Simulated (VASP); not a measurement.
# A VASP study of CoSi (PBEsol + D3(BJ) + U): structure first, properties next, part 2 of 2

What structure and properties does PBEsol + D3(BJ) + U give CoSi, and how near are they to the measured ones? The start is a computed cell from the Materials Project.

VASP 6.6.1; PBEsol with D3(BJ), DFT+U (Co d 4 eV), spin-polarised from a ferromagnetic start; plane waves and PAW (Co, Si).

Still holding for the runs below: A U on the itinerant d states of such a compound is hard to justify; it moves the bands at the Fermi level.

So far. Step 5 (Band structure (PBEsol + D3(BJ) + U)): Of the bands kept, 4 cross the Fermi level on this path. Step 6 (Total and projected DOS (PBEsol + D3(BJ) + U)): The finer mesh and the other smearing move the Fermi level by -0.01 eV from the 5×5×5 run, a small shift, which tests the Fermi level alone. Of the states within 0.3 eV of the Fermi level, the largest shares in the PAW spheres are Co d 81 %. The relaxed cell has a = 4.284 Å (conventional setting).

## Step 7: Vibrations at Γ (PBEsol + D3(BJ) + U) (continued)

The modes at Γ (shares of kinetic energy by element, %):

| mode | frequency (cm⁻¹) | symmetry | Co % | Si % |
| --- | --- | --- | --- | --- |
| 1 | 0.0 | acoustic | 68 | 32 |
| 2 | 0.0 | acoustic | 68 | 32 |
| 3 | 0.0 | acoustic | 68 | 32 |
| 4 | 226.9 | A | 100 | 0 |
| 5 | 235.6 | E | 70 | 30 |
| 6 | 235.6 | E | 70 | 30 |
| 7 | 248.4 | T | 79 | 21 |
| 8 | 248.4 | T | 79 | 21 |
| 9 | 248.4 | T | 79 | 21 |
| 10 | 270.0 | T | 92 | 8 |
| 11 | 270.0 | T | 92 | 8 |
| 12 | 270.0 | T | 92 | 8 |
| 13 | 349.2 | T | 35 | 65 |
| 14 | 349.2 | T | 35 | 65 |
| 15 | 349.2 | T | 35 | 65 |
| 16 | 355.6 | E | 30 | 70 |
| 17 | 355.6 | E | 30 | 70 |
| 18 | 394.6 | A | 0 | 100 |
| 19 | 402.0 | T | 13 | 87 |
| 20 | 402.0 | T | 13 | 87 |
| 21 | 402.0 | T | 13 | 87 |
| 22 | 469.6 | T | 14 | 86 |
| 23 | 469.6 | T | 14 | 86 |
| 24 | 469.6 | T | 14 | 86 |

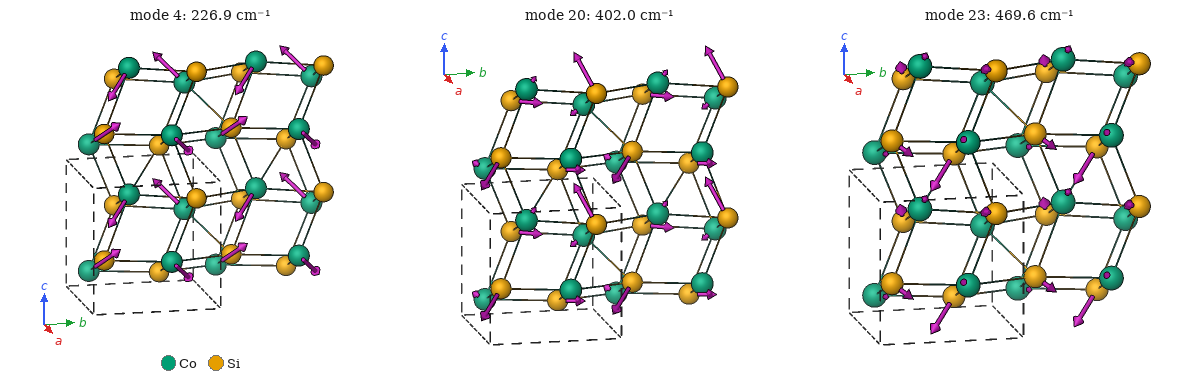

Displacement patterns of modes 4, 20 and 23 at Γ; arrows are exaggerated. 1×2×2 cells are drawn.

The three acoustic modes come out at zero, and all others are real. By the characters of their eigenvectors the optical modes sort into (cm⁻¹) Raman active: A 227, E 236, T 248, T 270, T 349, E 356, A 395, T 402, T 470; infrared active: T 248, T 270, T 349, T 402, T 470.

## Step 8: Independent-particle dielectric function (PBEsol + D3(BJ) + U)

LOPTICS sums transitions from filled to empty bands. NBANDS is raised for it.

The input, INCAR:

```
SYSTEM = CoSi
PREC = Accurate
ENCUT = 400
EDIFF = 1E-06
NELM = 100
ISMEAR = 0
SIGMA = 0.05
LREAL = .FALSE.
ALGO = Normal
GGA = PS
IVDW = 12
NBANDS = 90
ISPIN = 2
MAGMOM = 2 2 2 2 0 0 0 0
LDAU = .TRUE.
LDAUTYPE = 2
LDAUL = 2 -1
LDAUU = 4 0
LDAUJ = 0 0
LDAUPRINT = 1
LASPH = .TRUE.
LMAXMIX = 4
LORBIT = 11
LWAVE = .FALSE.
LCHARG = .FALSE.
KPAR = 4
LOPTICS = .TRUE.
NEDOS = 1500
CSHIFT = 0.1
```

The input, POSCAR:

```
CoSi
1.0
    4.2837362901      0.0000000000      0.0000000000
    0.0000000000      4.2837362901      0.0000000000
    0.0000000000      0.0000000000      4.2837362901
Co Si
4 4
Direct
    0.8538424747      0.6461575253      0.3538424747
    0.6461575253      0.3538424747      0.8538424747
    0.3538424747      0.8538424747      0.6461575253
    0.1461575253      0.1461575253      0.1461575253
    0.1567127498      0.3432872502      0.6567127498
    0.3432872502      0.6567127498      0.1567127498
    0.6567127498      0.1567127498      0.3432872502
    0.8432872502      0.8432872502      0.8432872502
```

The input, KPOINTS:

```
Automatic mesh
0
Gamma
7 7 7
0 0 0
```

The projector-augmented-wave data sets are Co and Si (PBE family, release 64).

Launch:

```console
> mpirun -np 4 vasp_std
```

The job ended after 64 s (4 MPI ranks of Intel Xeon Platinum 8259CL at 2.50GHz (Skylake/Cascade Lake), shared host; peak memory 1.6 GiB; 4.2 min of CPU time).

These are independent-particle spectra without excitons or local fields, and fine structure depends on the mesh and on CSHIFT. The intraband (Drude) part is not in this spectrum.

This step gave:

* bands: 90
* free energy (TOTEN): -49.70 eV
* Fermi energy: 13.19 eV
* pressure: 0.04521 GPa

The imaginary dielectric function, xx has structure finer than the step of the table below, so its rows give means over 2 eV, whole bins alone (the curve runs from 0 to 25.0 eV). Peaks (eV: height): 0.9: 38.6, 2.7: 17.7.

Table of imaginary dielectric function, xx by photon energy; means over each step:

| photon energy (eV) | imaginary dielectric function, xx |
| --- | --- |
| 2 | 16.4 |
| 4 | 11.5 |
| 6 | 12.1 |
| 8 | 9.87 |
| 10 | 5.07 |
| 12 | 2.94 |
| 14 | 1.99 |
| 16 | 1.24 |
| 18 | 0.808 |
| 20 | 0.598 |
| 22 | 0.431 |

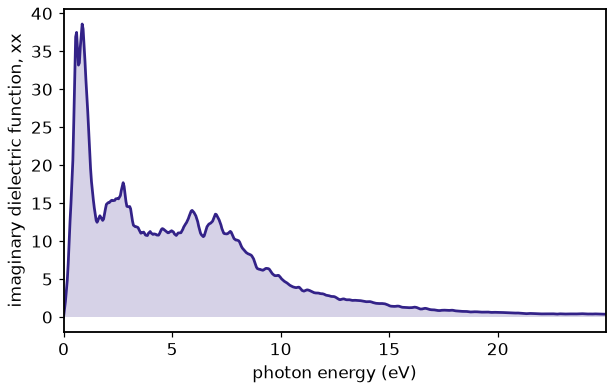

Imaginary dielectric function, xx against photon energy.

The real dielectric function, xx by photon energy:

| photon energy (eV) | real dielectric function, xx |
| --- | --- |
| 0 | 49.8 |
| 2 | 13.1 |
| 4 | 5.87 |
| 6 | 2.35 |
| 8 | -2.93 |
| 10 | -3.76 |
| 12 | -2.54 |
| 14 | -1.78 |
| 16 | -1.28 |
| 18 | -0.903 |
| 20 | -0.494 |
| 22 | -0.204 |
| 24 | -0.0174 |

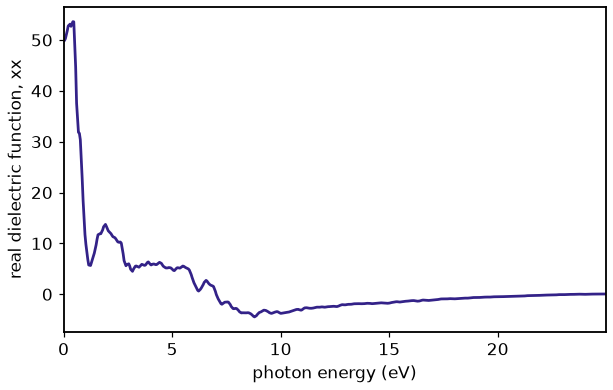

Real dielectric function, xx, plotted against photon energy.

## Step 9: Summary of results

| Item | Value |
| --- | --- |
| relaxed volume | 9.826 Å³/atom |
| relaxed conventional cell a, b, c | 4.284, 4.284, 4.284 Å |
| space group after relaxing, within 0.02 Å | P2_13 (No. 198) |
| moment of the cell (7×7×7 mesh) | 0 μB |
| band gap | none, a metal |
| DOS at the Fermi level | 0.0961 states/eV/cell |
| highest zone-centre mode | 470 cm⁻¹ |

**Reading.** With PBEsol + D3(BJ) + U, CoSi relaxes to 9.826 Å³/atom in space group P2_13, comes out as a metal and loses the moments it was started with. Band structure (PBEsol + D3(BJ) + U): Of the bands kept, 4 cross the Fermi level on this path. Vibrations at Γ (PBEsol + D3(BJ) + U): The highest mode in this list at Γ, 469.6 cm⁻¹, is mostly motion of Si (86 % of the kinetic energy). Only the typed magnetic starts were tried, so the magnetic ground state may differ and with it the other results. Modes at Γ alone can't show that the crystal is stable at other wave vectors. In such a metal, moments, volume and the states at the Fermi level hinge on the chosen U. No search among competing phases was made, and a listed structure need not be the one stable at ambient conditions. All values are for a static lattice at zero temperature.

Comparison with the measured values:

| quantity | measured | PBEsol with D3(BJ), DFT+U |
| --- | --- | --- |
| lattice constant a (Å) | 4.445 | 4.284 (-3.6 %) |

Measured values from arxiv:2111.02189 (2021).

How well it matches: The lattice constant a is off by -3.6 %. The magnetic state of these runs (no moments) need not be that of the sample, so the match is not graded. For lattice constants the calculation has a static lattice, without zero-point motion or thermal expansion (measured at up to 300 K).

[Lines on the potential files, build, host, timing and source positions are cut from VASP's logs without a mark.]

[Logs are printed without paths, hosts, clocks, repeated set-up lines and the standing remarks that a program may print on its own settings, such as how far it seeks lower states.]

[Hosts, paths, dates, database ids (printed as entryN), source tags and the programs' standing remarks are cut or masked in the printed files.]

[A measured line is paired with the nearest computed mode of its activity, which favours agreement.]

[In band tables of VASP the shares of atoms and orbitals are scaled to a sum of 1 inside the atoms' spheres.]
